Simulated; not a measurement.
## Geometry relaxation, with input and output: GdBi2BrO4 (part 1 of 3)

GdBi2BrO4 (P1, 16 atoms in the cell), computed with DFT PBEsol+U, scalar-relativistic, plane waves, PAW, Ueff = 3 eV on Gd f, spin-polarised.

The structure derives from an entry of the Crystallography Open Database. It belongs to a series of runs on one base structure; here: the perfect supercell shaken and relaxed. Figures and captions count atoms from 1; the log counts them from 0 in places.

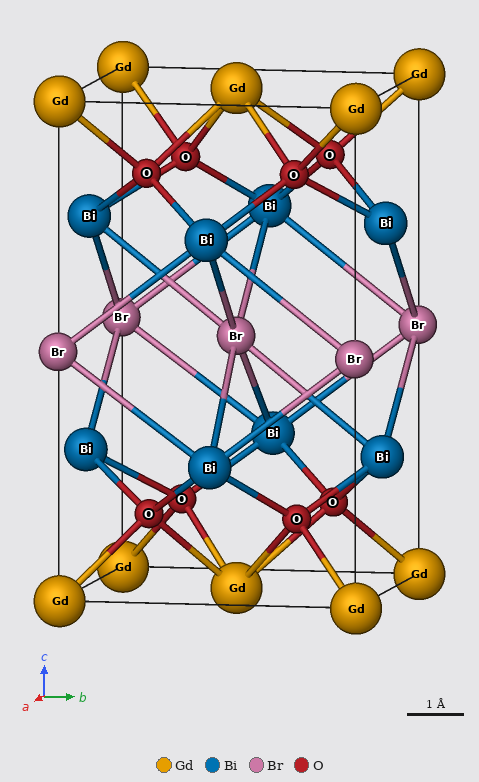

Fig. 1: The structure as given in the input (ball-and-stick view of the cell of the calculation, seen slightly off an axis). An atom can appear more than once, as a periodic image.

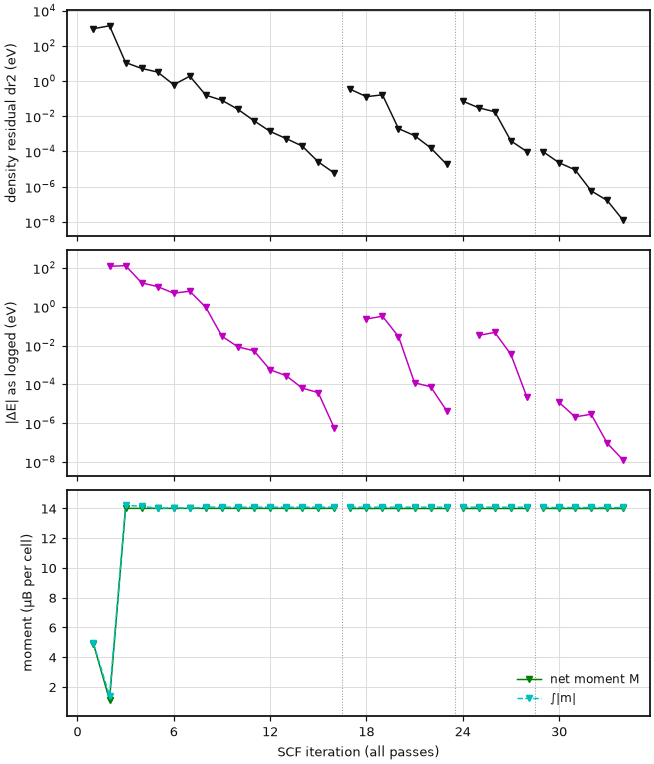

Fig. 2: Convergence of the self-consistent field: density residual dr2, size of the energy change and magnetic moment against the SCF iteration. The dotted lines part the SCF passes of the relaxation: geometry steps, rejected trials and re-solves on a re-selected basis. The passes take 16, 7, 5 and 6 iterations. The net moment goes from 4.9 to 14.0 μB per cell, with excursions between 1.1 and 14.0 on the way.

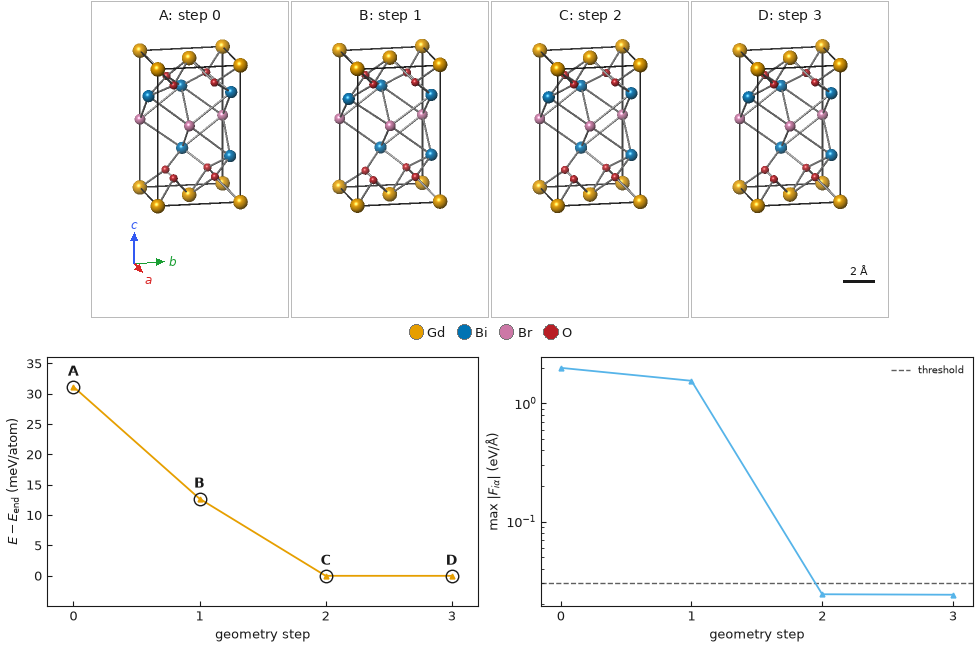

Fig. 3: Frames of the relaxation (ball-and-stick view of the cell of the calculation, seen slightly off an axis) above the curves, on which the letters mark them (the first geometry is step 0 here and step 1 in the log).

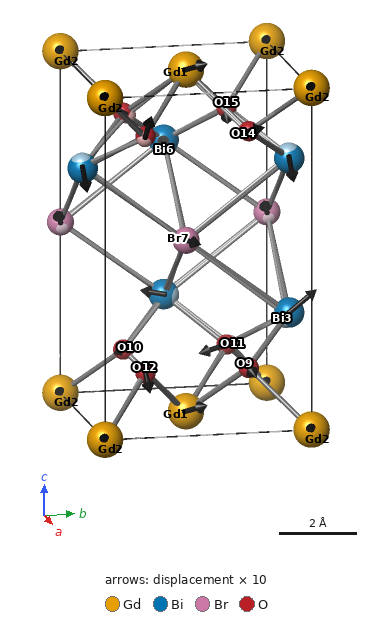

Fig. 4: Start (faint) and end (solid) with the displacements as black arrows, magnified 10 times (ball-and-stick view of the cell of the calculation, seen slightly off an axis). O13 moves most: 0.12 Å. By element the largest moves are O 0.12 Å, Bi 0.10 Å, Gd 0.08 Å, Br 0.06 Å. The lattice vectors keep their values. Distances before and after: Bi3–O11 2.097 → 2.231 Å, Gd1–O13 2.279 → 2.395 Å, Bi3–O9 2.120 → 2.232 Å, Gd2–O13 2.498 → 2.397 Å. Among the angles that change: Bi5–O16–Bi6 125.6° → 121.0°, Gd2–O11–Bi3 111.3° → 106.8°, Gd1–O16–Bi5 102.3° → 106.8°. The space group (tolerance 0.01 Å) goes from P1 (No. 1) to P4/mmm (No. 123). After 3 geometry steps the energy has fallen by 31.2 meV per atom. Largest force component: 2 eV/Å at the start, 0.024 eV/Å at the end. (Atoms are counted from 1 in the order of the input.)

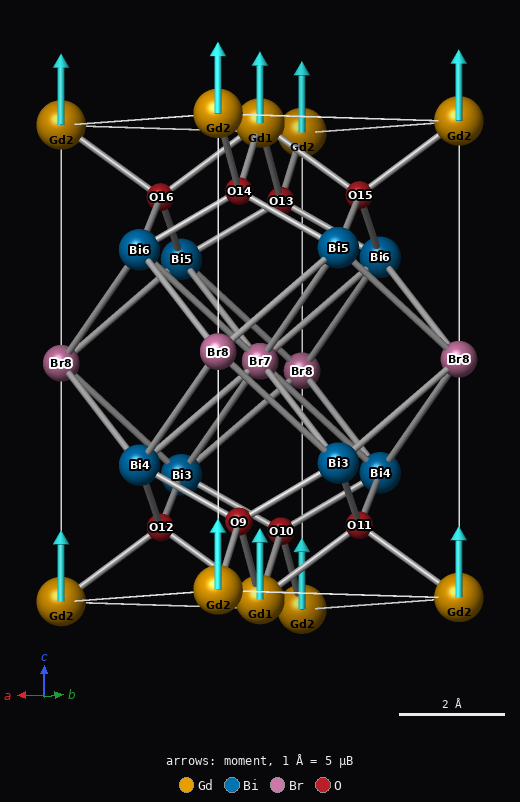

Fig. 5: Magnetic moments of the sites as teal arrows (ball-and-stick view of the cell of the calculation, seen at an oblique angle; atoms are numbered from 1 in the order of the input); small moments hardly show. The run is collinear, so the axis drawn is arbitrary. Site moments: Gd1, Gd2 (6.86 μB). They are counted near the atoms and needn't add up to the moment of the cell.

The input and output of the run follow.

### The input
```yaml
crystal:
  lattice:
    - [3.8882099713, 3.8882099713, 0.0]
    - [3.8882099713, -3.8882099713, 0.0]
    - [0.0, 0.0, -9.1296632568]
  atoms:
    - { symbol: Gd, position: [0.4901470483, 0.4904163465, -0.002117213], spin: 7.55 }
    - { symbol: Gd, position: [-0.0023409985, 0.001962588, -0.0009873814], spin: 7.55 }
    - { symbol: Bi, position: [0.5006770565, -0.0156471828, 0.2680069405] }
    - { symbol: Bi, position: [0.0086405867, 0.5104289447, 0.2745390934] }
    - { symbol: Bi, position: [0.5044356544, -0.0034700787, 0.7356512348] }
    - { symbol: Bi, position: [0.007508501, 0.4989143097, 0.7291956725] }
    - { symbol: Br, position: [0.5023695423, 0.4913375554, 0.5031241567] }
    - { symbol: Br, position: [0.0109566178, -0.0006365952, 0.4989053968] }
    - { symbol: O, position: [0.7426294148, 0.7475488905, 0.1568098535] }
    - { symbol: O, position: [0.25257557, 0.2550309875, 0.1561167089] }
    - { symbol: O, position: [0.2484478207, 0.7657330543, 0.1568589305] }
    - { symbol: O, position: [0.7423297996, 0.2492286601, 0.1602051621] }
    - { symbol: O, position: [0.2557429418, 0.2685965637, 0.8411987584] }
    - { symbol: O, position: [0.7509812482, 0.7409681726, 0.8466756627] }
    - { symbol: O, position: [0.2381347296, 0.7523631403, 0.8511569222] }
    - { symbol: O, position: [0.759777665, 0.2444537721, 0.8423733559] }
basis:
  ecutwfc: 420
  xc_grid: 2
kpoints:
  mp_grid: { grid: [3, 3, 2], shift: [0.0, 0.0, 0.5] }
hamiltonian:
  xc: pbesol
  hubbard: { sites: [{ species: Gd, l: f, u_eff: 3.0 }] }
scf:
  occupations: { method: gaussian, width: 0.02 }
  lower_state_search: "off"
output:
  forces: true
  stress: false
  eigenvalues: true
  populations: true
  hubbard: { sites: [{ species: Gd, l: f }] }
magnetization:
  spin_polarized: true
relax:
  adjacent_minimum: "off"
  f_tol: 0.03
  max_steps: 25
```

Launched with:
```bash
dft run input.yaml --threads 8 --pin off --max-ram 14336MiB --backend cpu --events-out ev --progress --plain --runs-dir out
```

### The program's output
```
Gd: projections on atomic orbitals take those of the free atom [Kr 4d10] 4f7 5s2 5p6 5d1 6s2, of charge +0.00 (hamiltonian.pseudopotentials.projection_atoms); the dataset's partial waves leave at most 2.5e-4 of an orbital's norm unspanned inside its sphere
Bi: projections on atomic orbitals take those of the free atom [Xe 4f14] 5d10 6s2 6p3, of charge +0.00 (hamiltonian.pseudopotentials.projection_atoms); the dataset's partial waves leave at most 4.7e-5 of an orbital's norm unspanned inside its sphere
Br: projections on atomic orbitals take those of the free atom [Ar 3d10] 4s2 4p5, of charge +0.00 (hamiltonian.pseudopotentials.projection_atoms); the dataset's partial waves leave at most 2.8e-6 of an orbital's norm unspanned inside its sphere
O: projections on atomic orbitals take those of the free atom [He] 2s2 2p4, of charge +0.00 (hamiltonian.pseudopotentials.projection_atoms); the dataset's partial waves leave at most 1.9e-8 of an orbital's norm unspanned inside its sphere
Engine: dft, aarch64-unknown-linux-gnu
Pseudopotentials: kind: paw
Pseudopotential: Gd, paw, valence charge 18, recommended cutoff 420 eV (normal), Gd.paw
Pseudopotential: Bi, paw, valence charge 15, recommended cutoff 420 eV (normal), Bi.paw
Pseudopotential: Br, paw, valence charge 7, recommended cutoff 420 eV (normal), Br.paw
Pseudopotential: O, paw, valence charge 6, recommended cutoff 420 eV (normal), O.paw
Functional definition: PBEsol
  exchange = pbesol_x
  correlation = pbesol_c
Crystal: 16 atoms, lattice volume = 276.048 Å³
Basis set: ecut = 420 eV, 5379 PW (Γ), exchange–correlation on 80×80×128 points (8 copies of the dense FFT grid, shifted against one another)
Bands: 104, of which v1, the nominal top of the filled ones, is band 79 counted from 1 (78 counted from 0)
Symmetry: 1 space group operations
Space group: P1 (ITA 1), of the structure as read, at distance tolerance 6.5e-5 Å
Magnetic group: BNS 1.1 (UNI 1), of the structure as read, at distance tolerance 6.5e-5 Å
k-points: 9 of 18 (time reversal used)
Non-local potential: Gd, projectors of the file, l = 0: 3, l = 1: 2, l = 2: 2, l = 3: 3
Non-local potential: Bi, projectors of the file, l = 0: 2, l = 1: 2, l = 2: 2, l = 3: 2
Non-local potential: Br, projectors of the file, l = 0: 2, l = 1: 2, l = 2: 2
Non-local potential: O, projectors of the file, l = 0: 2, l = 1: 2, l = 2: 1
PAW form: soft (Blöchl's): semilocal exchange-correlation on the pseudo side does not see the compensation charge
PAW frozen core: Gd, regenerated for the run's functional, and the local potential with it (the file was generated under x = pbe(κ = 0.804, μ = 0.2195149727645171), c = pbe(β = 0.06672455060314922))
PAW frozen core: Bi, regenerated for the run's functional, and the local potential with it (the file was generated under x = pbe(κ = 0.804, μ = 0.2195149727645171), c = pbe(β = 0.06672455060314922))
PAW frozen core: Br, regenerated for the run's functional, and the local potential with it (the file was generated under x = pbe(κ = 0.804, μ = 0.2195149727645171), c = pbe(β = 0.06672455060314922))
PAW frozen core: O, regenerated for the run's functional, and the local potential with it (the file was generated under x = pbe(κ = 0.804, μ = 0.2195149727645171), c = pbe(β = 0.06672455060314922))
PAW one-centre angular grid: Gd, 590 points (default); XC on 64 Gauss nodes
PAW one-centre angular grid: Bi, 590 points (default); XC on 64 Gauss nodes
PAW one-centre angular grid: Br, 110 points (default); XC on 64 Gauss nodes
PAW one-centre angular grid: O, 110 points (default); XC on 64 Gauss nodes
Initial density: superposition of atomic densities (chi_scale 0.1, normalization cell, long waves kept (reshape's long-wave potential 0.12 eV rms))
Starting moments: Σ|m| = 15.1 μB on 2 of 16 sites
Initial wavefunctions: pseudopotential atomic-orbital guess
Functional: x = pbesol(κ = 0.804, μ = 0.12345679012345678), c = pbesol(β = 0.046)
```

The PBEsol+U relaxation behind this (16 atoms in its input) took 50 s of wall time on 8 threads of Arm Neoverse V1, with a peak memory of 1.6 GiB. The host was shared, so the time is rough. The program was a development build.
